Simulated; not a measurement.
**Ta2Tl: a trial structure relaxed**

Aim: relax a trial structure of Ta2Tl and see where it ends, then test the end with a random kick.

Method: DFT PBE, scalar-relativistic, plane waves, PAW.

## Step 1: The structure to begin with

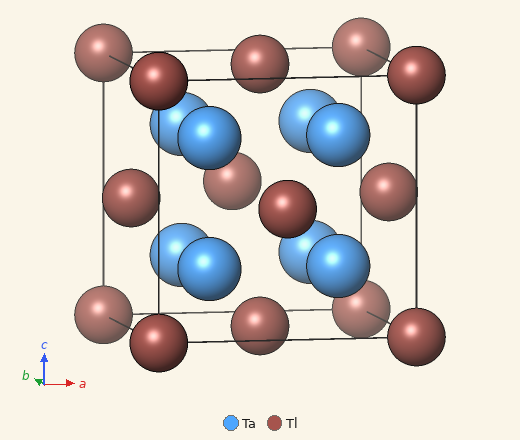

Start, viewed slightly off an axis; tantalum blue, thallium brown. Atoms on the faces are drawn again on the opposite ones. The cell drawn here is the conventional one.

Coordinates:

```cif
data_structure
_symmetry_space_group_name_H-M 'P 1'
_symmetry_Int_Tables_number 1
_cell_length_a 4.9878
_cell_length_b 4.9878
_cell_length_c 4.9878
_cell_angle_alpha 60.000
_cell_angle_beta 60.000
_cell_angle_gamma 60.000
_cell_volume 87.74
loop_
_atom_site_label
_atom_site_type_symbol
_atom_site_fract_x
_atom_site_fract_y
_atom_site_fract_z
_atom_site_occupancy
Ta1 Ta 0.75000 0.75000 0.75000 1
Ta2 Ta 0.25000 0.25000 0.25000 1
Tl1 Tl 0.00000 0.00000 0.00000 1
```

The cell is invented: species swapped into a database cell of Ca2Pb (Fm-3m, No. 225), with Ta on the Ca sites and Tl on the Pb sites. Its size is a rough estimate.

## Step 2: A first look at the guess

Input file input.yaml:

```yaml
crystal:
  lattice:
    - [0.0, 3.52689645, 3.52689645]
    - [3.52689645, 0.0, 3.52689645]
    - [3.52689645, 3.52689645, 0.0]
  atoms:
    - { symbol: Ta, position: [0.75, 0.75, 0.75] }
    - { symbol: Ta, position: [0.25, 0.25, 0.25] }
    - { symbol: Tl, position: [0.0, 0.0, 0.0] }
basis:
  ecutwfc: 420
kpoints:
  mp_grid: { grid: [4, 4, 4] }
hamiltonian:
  xc: pbe
scf:
  occupations: { method: gaussian, width: 0.1 }
  lower_state_search: "off"
output:
  forces: true
  stress: true
  eigenvalues: true
```

On the command line:

```console
> dft run input.yaml --threads 1 --pin off --max-ram 2560MiB --backend cpu --events-out ev --progress --plain --runs-dir out
```

Standard output, shortened:

```text
[...]
SCF converged after 6 iterations
Free energy (F): -31303.375271 eV
[...]
E sigma→0 (E₀):  -31303.369006 eV
Entropy (-TS):   -0.012529 eV (-4.176 meV/atom)
Fermi energy:    10.348198 eV
[...]
--- Forces (eV/Å), atoms counted from 1 ---
  atom   1  Ta     0.00000000    -0.00000000    -0.00000000
  atom   2  Ta     0.00000000     0.00000000     0.00000000
  atom   3  Tl    -0.00000000     0.00000000     0.00000000
[...]
--- Stress (GPa, compression-positive) ---
      -18.418606      -0.000000      -0.000000
       -0.000000     -18.418606       0.000000
        0.000000       0.000000     -18.418606
  P = ⅓ Tr σ = -18.4186 GPa (-184.186 kbar)
--- Band table (eV; the first three rows and the last of 8) ---
  k-point 0: bands = ["-58.5385", "-58.5309", "-24.9493", "-24.9493", "-24.9493", "-24.8767", "-24.8767", "-24.8767", "-0.8087", "-0.8087", "-0.8087", "-0.6903", "-0.6903", "2.0533", "8.2727", "8.2727", "8.2727", "9.1878", "9.1878", "11.8193", "12.3434", "12.3434", "12.3434", "13.3051"]
[...]
```

It took 1 s on 1 thread of Intel Xeon Platinum 8375C at 2.90GHz (Ice Lake), shared host; peak memory 0.42 GiB.

Read-out: pressure -18.4 GPa, largest force 0.00 eV/Å, gap on this mesh none (metal). A guess like this is first relaxed loosely on the coarse mesh.

## Step 3: A loose first relaxation

Changes to input.yaml since step 2:

```diff
@@ -22 +22,6 @@
   eigenvalues: true
+relax:
+  adjacent_minimum: "off"
+  f_tol: 0.04
+  max_steps: 70
+  cell: { stress_tol: 0.4 }
```

On the command line:

```console
> dft run input.yaml --threads 1 --pin off --max-ram 2560MiB --backend cpu --events-out ev --progress --plain --runs-dir out
```

Standard output:

```text
Warning: RAYON_NUM_THREADS=1 ignored (pool sized by the plan → 1); use --threads N
Engine: dft, x86_64-unknown-linux-gnu
Pseudopotentials: kind: paw
Pseudopotential: Ta, paw, valence charge 13, recommended cutoff 420 eV (normal), Ta.paw
Pseudopotential: Tl, paw, valence charge 13, recommended cutoff 420 eV (normal), Tl.paw
Functional definition: PBE
  parameter kappa = 0.804
  parameter beta = 0.06672455060314922
  exchange = pbe_x(kappa = kappa, mu = beta*pi^2/3)
  correlation = pbe_c(beta = beta)
Crystal: 3 atoms, lattice volume = 87.742 Å³
Basis set: ecut = 420 eV, 1687 PW (Γ), exchange–correlation on 72×72×72 points (8 copies of the dense FFT grid, shifted against one another)
Bands: 24, of which v1, the nominal top of the filled ones, is band 20 counted from 1 (19 counted from 0)
Symmetry: 48 space group operations
Space group: Fm-3m (ITA 225), of the structure as read, at distance tolerance 4.4e-5 Å
k-points: 8 of 64
Non-local potential: Ta, projectors of the file, l = 0: 3, l = 1: 2, l = 2: 2, l = 3: 1
Non-local potential: Tl, projectors of the file, l = 0: 2, l = 1: 2, l = 2: 2, l = 3: 1
PAW form: soft (Blöchl's): semilocal exchange-correlation on the pseudo side does not see the compensation charge
PAW one-centre angular grid: Ta, 590 points (default); XC on 64 Gauss nodes
PAW one-centre angular grid: Tl, 590 points (default); XC on 64 Gauss nodes
Initial density: superposition of atomic densities (neutral atoms: chi_scale 0, normalization atom), corrected by the library's trained network
Initial wavefunctions: pseudopotential atomic-orbital guess
Functional: x = pbe(κ = 0.804, μ = 0.2195149727645171), c = pbe(β = 0.06672455060314922)
SCF iter   1: F=—  HF=-31303.376507 eV  |F-HF|=—  |Δ(HF+E_count)|=         —  Δρ=4.02e-3  dr2=1.44e-2  ethr=1.77e-3  ⟨swp⟩=4.8  Hψ=827  notcnv=0
preconditioner: auto → none  [insulator: Δε(μ)=0.197 eV  Ē_g=7.160 eV  σ=0.100 eV  W_gap=0.83  n_scr=14 (ndim 8)  ℏωp=19.0 eV  f_vac=0.003  D(μ)=2.45/eV (n_scr^D=14)  ε∞_Penn≈8.0]
SCF iter   2: F=—  HF=-31303.374934 eV  |F-HF|=—  |Δ(HF+E_count)|=   1.57e-3  Δρ=1.86e-3  dr2=2.07e-3  ethr=3.70e-5  ⟨swp⟩=1.8  Hψ=272  notcnv=0
SCF iter   3: F=—  HF=-31303.375284 eV  |F-HF|=—  |Δ(HF+E_count)|=   3.50e-4  Δρ=4.08e-4  dr2=1.82e-4  ethr=5.31e-6  ⟨swp⟩=2.0  Hψ=233  notcnv=0
SCF iter   4: F=—  HF=-31303.375265 eV  |F-HF|=—  |Δ(HF+E_count)|=   1.94e-5  Δρ=1.12e-4  dr2=8.76e-6  ethr=4.67e-7  ⟨swp⟩=2.0  Hψ=284  notcnv=0
SCF iter   5: F=—  HF=-31303.375270 eV  |F-HF|=—  |Δ(HF+E_count)|=   5.74e-6  Δρ=1.69e-5  dr2=2.56e-7  ethr=2.25e-8  ⟨swp⟩=2.0  Hψ=279  notcnv=0
SCF iter   6: F=-31303.375271 eV  HF=-31303.375271 eV  |F-HF|=1.78e-8  |Δ(HF+E_count)|=   1.19e-7  Δρ=4.41e-6  dr2=9.09e-9  ethr=2.56e-10  ⟨swp⟩=5.5  Hψ=758  notcnv=0
SCF 1 converged in 6 iterations: F = -31303.375271 eV  dr2 = 9.09e-9
relax step   1: F+E_penalty+E_count = -31303.37527059 eV  Δ(F+E_penalty+E_count) = +0.000e0 eV  max|allowed force component| = 8.481e-18 eV/Å  Δτ_max = 0.0000 Å  P = -18.419 GPa  Ω = 87.742 Å³  (6 SCF iters, dr2 threshold 1.00e-7 eV, accepted)
Crystal: 3 atoms, lattice volume = 75.525 Å³
Basis set: ecut = 420 eV, 1459 PW (Γ), exchange–correlation on 72×72×72 points (8 copies of the dense FFT grid, shifted against one another)
Initial density: handed on by an earlier stage of this run
Initial wavefunctions: those handed on with the density
iter 1 solved again at ethr=1.40e-4 eV; its pass at ethr=3.10e-3 eV (dr2=5.44e-2 eV) is discarded
SCF iter   1: F=—  HF=-31304.548205 eV  |F-HF|=—  |Δ(HF+E_count)|=         —  Δρ=7.00e-3  dr2=5.31e-2  ethr=1.40e-4  ⟨swp⟩=1.2  Hψ=1045  notcnv=0
preconditioner: auto → none  [insulator: Δε(μ)=0.198 eV  Ē_g=7.560 eV  σ=0.100 eV  W_gap=0.84  n_scr=14 (ndim 8)  ℏωp=20.5 eV  f_vac=0.000  D(μ)=2.50/eV (n_scr^D=14)  ε∞_Penn≈8.3]
SCF iter   2: F=—  HF=-31304.535410 eV  |F-HF|=—  |Δ(HF+E_count)|=   1.28e-2  Δρ=2.77e-3  dr2=3.79e-3  ethr=1.36e-4  ⟨swp⟩=2.0  Hψ=289  notcnv=0
SCF iter   3: F=—  HF=-31304.535328 eV  |F-HF|=—  |Δ(HF+E_count)|=   8.19e-5  Δρ=1.32e-3  dr2=7.32e-4  ethr=9.72e-6  ⟨swp⟩=2.0  Hψ=261  notcnv=0
SCF iter   4: F=—  HF=-31304.535470 eV  |F-HF|=—  |Δ(HF+E_count)|=   1.42e-4  Δρ=3.84e-4  dr2=6.33e-5  ethr=1.88e-6  ⟨swp⟩=1.4  Hψ=195  notcnv=0
SCF iter   5: F=—  HF=-31304.535488 eV  |F-HF|=—  |Δ(HF+E_count)|=   1.72e-5  Δρ=5.92e-5  dr2=1.49e-6  ethr=1.62e-7  ⟨swp⟩=1.9  Hψ=227  notcnv=0
SCF iter   6: F=-31304.535488 eV  HF=-31304.535488 eV  |F-HF|=6.97e-9  |Δ(HF+E_count)|=   4.55e-7  Δρ=6.00e-6  dr2=1.31e-8  ethr=7.69e-10  ⟨swp⟩=6.0  Hψ=843  notcnv=0
SCF 2 converged in 6 iterations: F = -31304.535488 eV  dr2 = 1.31e-8
relax step   2: F+E_penalty+E_count = -31304.53548809 eV  Δ(F+E_penalty+E_count) = -1.160e0 eV  max|allowed force component| = 9.714e-17 eV/Å  Δτ_max = 0.0000 Å  P = -10.423 GPa  Ω = 75.525 Å³  energy of the carried Pulay correction = +3.035e-3 eV  (6 SCF iters, dr2 threshold 3.00e-7 eV, accepted)
Crystal: 3 atoms, lattice volume = 64.499 Å³
Basis set: ecut = 420 eV, 1243 PW (Γ), exchange–correlation on 72×72×72 points (8 copies of the dense FFT grid, shifted against one another)
iter 1 solved again at ethr=2.68e-4 eV; its pass at ethr=3.10e-3 eV (dr2=1.04e-1 eV) is discarded
SCF iter   1: F=—  HF=-31304.715999 eV  |F-HF|=—  |Δ(HF+E_count)|=         —  Δρ=9.86e-3  dr2=1.02e-1  ethr=2.68e-4  ⟨swp⟩=1.0  Hψ=1053  notcnv=0
preconditioner: auto → none  [insulator: Δε(μ)=0.112 eV  Ē_g=8.175 eV  σ=0.100 eV  W_gap=0.57  n_scr=14 (ndim 8)  ℏωp=22.2 eV  f_vac=0.000  D(μ)=4.68/eV (n_scr^D=58)  ε∞_Penn≈8.4]
SCF iter   2: F=—  HF=-31304.686394 eV  |F-HF|=—  |Δ(HF+E_count)|=   2.96e-2  Δρ=3.18e-3  dr2=3.54e-3  ethr=2.62e-4  ⟨swp⟩=2.0  Hψ=315  notcnv=0
SCF iter   3: F=—  HF=-31304.686131 eV  |F-HF|=—  |Δ(HF+E_count)|=   2.63e-4  Δρ=1.49e-3  dr2=7.23e-4  ethr=9.08e-6  ⟨swp⟩=2.1  Hψ=268  notcnv=0
SCF iter   4: F=—  HF=-31304.686242 eV  |F-HF|=—  |Δ(HF+E_count)|=   1.10e-4  Δρ=6.57e-4  dr2=1.51e-4  ethr=1.85e-6  ⟨swp⟩=1.0  Hψ=192  notcnv=0
SCF iter   5: F=—  HF=-31304.686235 eV  |F-HF|=—  |Δ(HF+E_count)|=   6.50e-6  Δρ=1.49e-4  dr2=7.00e-6  ethr=3.87e-7  ⟨swp⟩=2.0  Hψ=221  notcnv=0
SCF iter   6: F=-31304.686236 eV  HF=-31304.686236 eV  |F-HF|=1.27e-8  |Δ(HF+E_count)|=   1.14e-6  Δρ=1.59e-5  dr2=8.55e-8  ethr=7.69e-10  ⟨swp⟩=3.6  Hψ=838  notcnv=0
SCF 3 converged in 6 iterations: F = -31304.686236 eV  dr2 = 8.55e-8
relax step   3: F+E_penalty+E_count = -31304.68623640 eV  Δ(F+E_penalty+E_count) = -1.507e-1 eV  max|allowed force component| = 8.250e-17 eV/Å  Δτ_max = 0.0000 Å  P = +8.999 GPa  Ω = 64.499 Å³  energy of the carried Pulay correction = +6.195e-3 eV  (6 SCF iters, dr2 threshold 3.00e-7 eV, accepted)
Crystal: 3 atoms, lattice volume = 68.789 Å³
Basis set: ecut = 420 eV, 1363 PW (Γ), exchange–correlation on 72×72×72 points (8 copies of the dense FFT grid, shifted against one another)
iter 1 solved again at ethr=6.50e-5 eV; its pass at ethr=3.10e-3 eV (dr2=2.53e-2 eV) is discarded
SCF iter   1: F=—  HF=-31304.796366 eV  |F-HF|=—  |Δ(HF+E_count)|=         —  Δρ=4.39e-3  dr2=2.40e-2  ethr=6.50e-5  ⟨swp⟩=1.0  Hψ=1041  notcnv=0
preconditioner: auto → none  [insulator: Δε(μ)=0.169 eV  Ē_g=8.232 eV  σ=0.100 eV  W_gap=0.77  n_scr=14 (ndim 8)  ℏωp=21.5 eV  f_vac=0.000  D(μ)=3.17/eV (n_scr^D=26)  ε∞_Penn≈7.8]
SCF iter   2: F=—  HF=-31304.789284 eV  |F-HF|=—  |Δ(HF+E_count)|=   7.08e-3  Δρ=1.42e-3  dr2=8.76e-4  ethr=6.16e-5  ⟨swp⟩=2.0  Hψ=283  notcnv=0
SCF iter   3: F=—  HF=-31304.789163 eV  |F-HF|=—  |Δ(HF+E_count)|=   1.21e-4  Δρ=6.65e-4  dr2=1.62e-4  ethr=2.25e-6  ⟨swp⟩=2.0  Hψ=273  notcnv=0
SCF iter   4: F=—  HF=-31304.789202 eV  |F-HF|=—  |Δ(HF+E_count)|=   3.88e-5  Δρ=1.47e-4  dr2=7.73e-6  ethr=4.14e-7  ⟨swp⟩=2.8  Hψ=324  notcnv=0
iter 5 did not close the SCF: its close was put off for the readings that it lacked (scf_convergence_deferred on its scf_iter line)
SCF iter   5: F=-31304.789202 eV  HF=-31304.789202 eV  |F-HF|=6.52e-8  |Δ(HF+E_count)|=   4.34e-7  Δρ=2.39e-5  dr2=1.67e-7  ethr=1.98e-8  ⟨swp⟩=2.0  Hψ=278  notcnv=0
SCF iter   6: F=-31304.789202 eV  HF=-31304.789202 eV  |F-HF|=2.69e-9  |Δ(HF+E_count)|=   9.40e-8  Δρ=3.72e-6  dr2=5.09e-9  ethr=4.28e-10  ⟨swp⟩=2.6  Hψ=721  notcnv=0
SCF 4 converged in 6 iterations: F = -31304.789202 eV  dr2 = 5.09e-9
relax step   4: F+E_penalty+E_count = -31304.78920207 eV  Δ(F+E_penalty+E_count) = -1.030e-1 eV  max|allowed force component| = 1.002e-16 eV/Å  Δτ_max = 0.0000 Å  P = -0.659 GPa  Ω = 68.789 Å³  energy of the carried Pulay correction = +4.912e-3 eV  (6 SCF iters, dr2 threshold 3.00e-7 eV, accepted)
Crystal: 3 atoms, lattice volume = 68.447 Å³
iter 1 solved again at ethr=2.89e-7 eV; its pass at ethr=3.10e-3 eV (dr2=1.13e-4 eV) is discarded
SCF iter   1: F=—  HF=-31304.790049 eV  |F-HF|=—  |Δ(HF+E_count)|=         —  Δρ=3.21e-4  dr2=1.23e-4  ethr=2.89e-7  ⟨swp⟩=2.5  Hψ=1013  notcnv=0
preconditioner: auto → none  [insulator: Δε(μ)=0.160 eV  Ē_g=8.129 eV  σ=0.100 eV  W_gap=0.74  n_scr=14 (ndim 8)  ℏωp=21.5 eV  f_vac=0.000  D(μ)=3.40/eV (n_scr^D=26)  ε∞_Penn≈8.0]
SCF iter   2: F=—  HF=-31304.790014 eV  |F-HF|=—  |Δ(HF+E_count)|=   3.45e-5  Δρ=1.05e-4  dr2=4.56e-6  ethr=2.89e-7  ⟨swp⟩=2.0  Hψ=284  notcnv=0
SCF iter   3: F=—  HF=-31304.790014 eV  |F-HF|=—  |Δ(HF+E_count)|=   5.06e-7  Δρ=4.91e-5  dr2=8.76e-7  ethr=1.17e-8  ⟨swp⟩=2.0  Hψ=271  notcnv=0
iter 4 did not close the SCF: its close was put off for the readings that it lacked (scf_convergence_deferred on its scf_iter line)
SCF iter   4: F=-31304.790014 eV  HF=-31304.790014 eV  |F-HF|=3.88e-9  |Δ(HF+E_count)|=   1.42e-7  Δρ=1.32e-5  dr2=6.24e-8  ethr=2.25e-9  ⟨swp⟩=1.5  Hψ=205  notcnv=0
iter 5 did not close the SCF: its close was put off for the readings that it lacked (scf_convergence_deferred on its scf_iter line)
SCF iter   5: F=-31304.790014 eV  HF=-31304.790014 eV  |F-HF|=6.04e-10  |Δ(HF+E_count)|=   8.45e-9  Δρ=2.02e-6  dr2=1.10e-9  ethr=1.60e-10  ⟨swp⟩=2.8  Hψ=303  notcnv=0
SCF iter   6: F=-31304.790014 eV  HF=-31304.790014 eV  |F-HF|=3.64e-12  |Δ(HF+E_count)|=  7.35e-10  Δρ=1.70e-7  dr2=9.69e-12  ethr=2.83e-12  ⟨swp⟩=1.0  Hψ=599  notcnv=0
SCF 5 converged in 6 iterations: F = -31304.790014 eV  dr2 = 9.69e-12
relax step   5: F+E_penalty+E_count = -31304.79001394 eV  Δ(F+E_penalty+E_count) = -8.119e-4 eV  max|allowed force component| = 1.326e-16 eV/Å  Δτ_max = 0.0000 Å  P = -0.006 GPa  Ω = 68.447 Å³  energy of the carried Pulay correction = +5.012e-3 eV  (6 SCF iters, dr2 threshold 3.00e-7 eV, accepted)
Basis set: ecut = 420 eV, 1363 PW (Γ), exchange–correlation on 64×64×64 points (8 copies of the dense FFT grid, shifted against one another)
Initial wavefunctions: pseudopotential atomic-orbital guess (no wavefunctions were taken with the density)
iter 1 solved again at ethr=1.65e-8 eV; its pass at ethr=3.10e-3 eV (dr2=6.44e-6 eV) is discarded
SCF iter   1: F=—  HF=-31304.787310 eV  |F-HF|=—  |Δ(HF+E_count)|=         —  Δρ=2.40e-4  dr2=5.56e-6  ethr=1.65e-8  ⟨swp⟩=3.8  Hψ=1474  notcnv=0
preconditioner: auto → none  [insulator: Δε(μ)=0.160 eV  Ē_g=8.137 eV  σ=0.100 eV  W_gap=0.74  n_scr=14 (ndim 8)  ℏωp=21.5 eV  f_vac=0.000  D(μ)=3.39/eV (n_scr^D=26)  ε∞_Penn≈8.0]
SCF iter   2: F=—  HF=-31304.787330 eV  |F-HF|=—  |Δ(HF+E_count)|=   1.98e-5  Δρ=1.17e-4  dr2=1.21e-6  ethr=1.43e-8  ⟨swp⟩=2.0  Hψ=234  notcnv=0
SCF iter   3: F=—  HF=-31304.787338 eV  |F-HF|=—  |Δ(HF+E_count)|=   8.60e-6  Δρ=2.03e-5  dr2=1.19e-7  ethr=3.10e-9  ⟨swp⟩=2.0  Hψ=268  notcnv=0
SCF iter   4: F=—  HF=-31304.787338 eV  |F-HF|=—  |Δ(HF+E_count)|=   4.91e-8  Δρ=4.15e-6  dr2=3.86e-9  ethr=3.06e-10  ⟨swp⟩=2.0  Hψ=283  notcnv=0
iter 5 did not close the SCF: its close was put off for the readings that it lacked (scf_convergence_deferred on its scf_iter line)
SCF iter   5: F=-31304.787338 eV  HF=-31304.787338 eV  |F-HF|=1.71e-10  |Δ(HF+E_count)|=   2.95e-9  Δρ=9.53e-7  dr2=1.84e-10  ethr=9.91e-12  ⟨swp⟩=2.0  Hψ=278  notcnv=0
SCF iter   6: F=-31304.787338 eV  HF=-31304.787338 eV  |F-HF|=1.09e-11  |Δ(HF+E_count)|=  1.86e-10  Δρ=1.48e-7  dr2=6.23e-12  ethr=1.00e-12  ⟨swp⟩=2.0  Hψ=595  notcnv=0
SCF 6 converged in 6 iterations: F = -31304.787338 eV  dr2 = 6.23e-12
relax step   6: F+E_penalty+E_count = -31304.78733833 eV  Δ(F+E_penalty+E_count) = +2.676e-3 eV  max|allowed force component| = 1.164e-16 eV/Å  Δτ_max = 0.0000 Å  P = -0.039 GPa  Ω = 68.447 Å³  stress off target by 3.93e-2 GPa  SCF on the basis re-selected at this cell (its energy is not comparable with the rows above)  (6 SCF iters)
basis re-selected at this cell: Δ(F+E_penalty+E_count) = +2.676e-3 eV, ΔP = -0.033 GPa vs the last step (what re-selecting the basis moved, of the pressure what is left beyond the Pulay correction that the steps carried, after the strain that the cell walked since its last selection, with what the two solves' SCF thresholds leave and, on support functions, any second-order correction that the steps lacked; it is no measure of the basis error at this ecutwfc). The dense FFT grid was sized anew with the basis: this SCF ran on 32×32×32 points, the steps before it on 36×36×36, so part of this shift can come from that change (see relax.cell in the input reference). This SCF's stress stands 3.93e-2 GPa from its target on what of the cell is left free (relax.cell.stress_tol is 4.00e-1 GPa) and its largest allowed force component is 1.16e-16 eV/Å (relax.f_tol is 4.00e-2 eV/Å): within both
SCF converged after 6 iterations
Free energy (F): -31304.787338 eV
Harris-Foulkes:  -31304.787338 eV  (|F-HF|=1.09e-11)
Internal energy: -31304.770380 eV  (E = F + TS)
E sigma→0 (E₀):  -31304.778859 eV
Entropy (-TS):   -0.016958 eV (-5.653 meV/atom)
Fermi energy:    14.288185 eV
--- Per-component energies (eV) ---
  E_band       = -289.209249
  E_kinetic    = 1065.300471
  E_local      = -2355.908197  (includes V_loc(G=0)·N_el)
  E_nonlocal   = 343.026625
  E_hartree    = 853.581045
  E_xc         = -664.640199
  E_vxc        = -546.923392  (∫ρ·V_xc dr)
  E_paw        = -26959.228677  (= ΣΔE_a)
  E_vpaw       = -501.867106  (= ΣTr[D̂ρ^β])
  E_aug_tail   = 0.000304  (compensation charges beyond the density's cutoff)
  E_ewald      = -3586.901752
  E_smearing   = -0.016958  (= −TS)
  E_closure    = 0.000000  (closes the sum)
  Σ components = -31304.787338   (vs F -31304.787338, Δ=0.00e0)
--- Forces (eV/Å), atoms counted from 1 ---
  atom   1  Ta    -0.00000000    -0.00000000    -0.00000000
  atom   2  Ta     0.00000000     0.00000000     0.00000000
  atom   3  Tl    -0.00000000     0.00000000     0.00000000
  max |Σ_I F_I| component: 1.39e-17 eV/Å
--- Stress (GPa, compression-positive) ---
       -0.039294      -0.000000      -0.000000
       -0.000000      -0.039294      -0.000000
       -0.000000      -0.000000      -0.039294
  P = ⅓ Tr σ = -0.0393 GPa (-0.393 kbar)
--- Band table (eV; the first three rows and the last of 8) ---
  k-point 0: bands = ["-54.0861", "-54.0585", "-20.6383", "-20.6383", "-20.6383", "-20.4481", "-20.4481", "-20.4481", "2.4892", "2.4892", "2.4892", "2.6114", "2.6114", "4.6020", "11.3689", "11.3689", "11.3689", "12.7425", "12.7425", "16.7490", "17.1489", "17.1489", "17.1489", "18.5502"]
  k-point 1: bands = ["-54.0819", "-54.0625", "-20.6117", "-20.6112", "-20.6112", "-20.4826", "-20.4768", "-20.4768", "2.4264", "2.4763", "2.4763", "2.6367", "2.6367", "5.2979", "10.6900", "11.7805", "11.7805", "13.1218", "13.1218", "15.6406", "16.3057", "16.3057", "16.5797", "16.5797"]
  k-point 2: bands = ["-54.0722", "-54.0721", "-20.5555", "-20.5466", "-20.5462", "-20.5462", "-20.5433", "-20.5433", "2.3592", "2.4631", "2.4631", "2.6620", "2.6620", "6.3085", "9.8603", "12.3363", "12.3363", "14.1087", "14.1087", "14.4387", "14.7265", "14.7265", "15.1197", "15.4372"]
  k-point 7: bands = ["-54.0721", "-54.0721", "-20.6794", "-20.6707", "-20.5456", "-20.5456", "-20.4221", "-20.4176", "2.3774", "2.3774", "2.4627", "2.6461", "2.7012", "6.8722", "10.5567", "10.5567", "12.7333", "13.4236", "13.5708", "13.5708", "15.3206", "15.3206", "15.5459", "16.1454"]
--- Relaxed structure (5 steps of the walk, 5 accepted, 1 SCFs on fresh bases) ---
  F+E_penalty+E_count = -31304.78733833 eV   max|allowed force component| = 1.164e-16 eV/Å   (the final SCF, on the basis selected at the relaxed cell)
  cell:  # Å, volume = 68.4471 Å³
    - [1.6496264968773047e-33, 3.2466966475148027, 3.2466966475148027]
    - [3.2466966475148027, 1.882103243423451e-33, 3.2466966475148027]
    - [3.2466966475148027, 3.2466966475148027, 1.3025044759089351e-33]
  atoms:
    - { symbol: Ta, position: [0.75, 0.75, 0.75] }
    - { symbol: Ta, position: [0.24999999999999997, 0.24999999999999997, 0.24999999999999997] }
    - { symbol: Tl, position: [-1.420159445496927e-34, 2.8573835572281297e-34, 4.948753207939887e-35] }
```

Run time: 6.1 s. Hardware: 1 thread of Intel Xeon Platinum 8375C at 2.90GHz (Ice Lake), shared host; peak memory 0.45 GiB.

The steps of the relaxation:

```
step  E - E(step 1) (eV/cell)  largest force component (eV/Å)  pressure (GPa)  volume (Å³)
   1                   0.0000                          0.0000          -18.42        87.74
   2                  -1.1602                          0.0000          -10.42        75.53
   3                  -1.3110                          0.0000            9.00        64.50
   4                  -1.4139                          0.0000           -0.66        68.79
   5                  -1.4147                          0.0000           -0.01        68.45
   6                  -1.4121                          0.0000           -0.04        68.45
```

Step 1 is the start. Step 6 repeats the geometry before it on a plane-wave basis chosen anew for that cell, so its energy need not be comparable with the rows above.

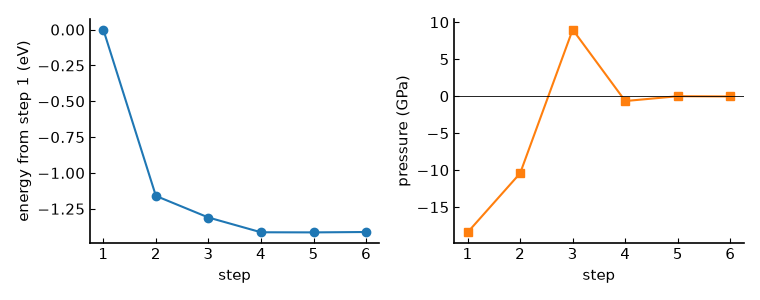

Energy and pressure along the relaxation.

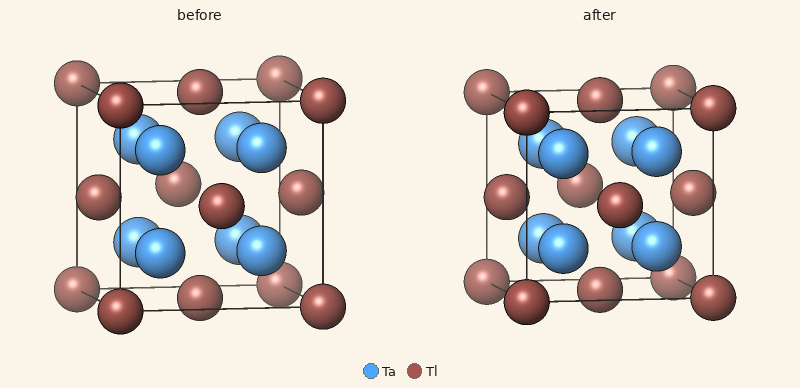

Before and after, at one scale.

Lengths and angles in the start's conventional setting:

|  | before | after | change |
| --- | --- | --- | --- |
| a (Å) | 7.054 | 6.493 | -7.9 % |
| b (Å) | 7.054 | 6.493 | -7.9 % |
| c (Å) | 7.054 | 6.493 | -7.9 % |
| volume (Å³/atom) | 29.25 | 22.82 | -22.0 % |
| shortest distance (Å) | 3.054 | 2.812 | -7.9 % |
| space group (0.01 Å) | Fm-3m | Fm-3m | same |

Forces and stress were held to the start's 48 operations: a distortion of lower symmetry was not tested.

(Continued in part 2 of 3.)
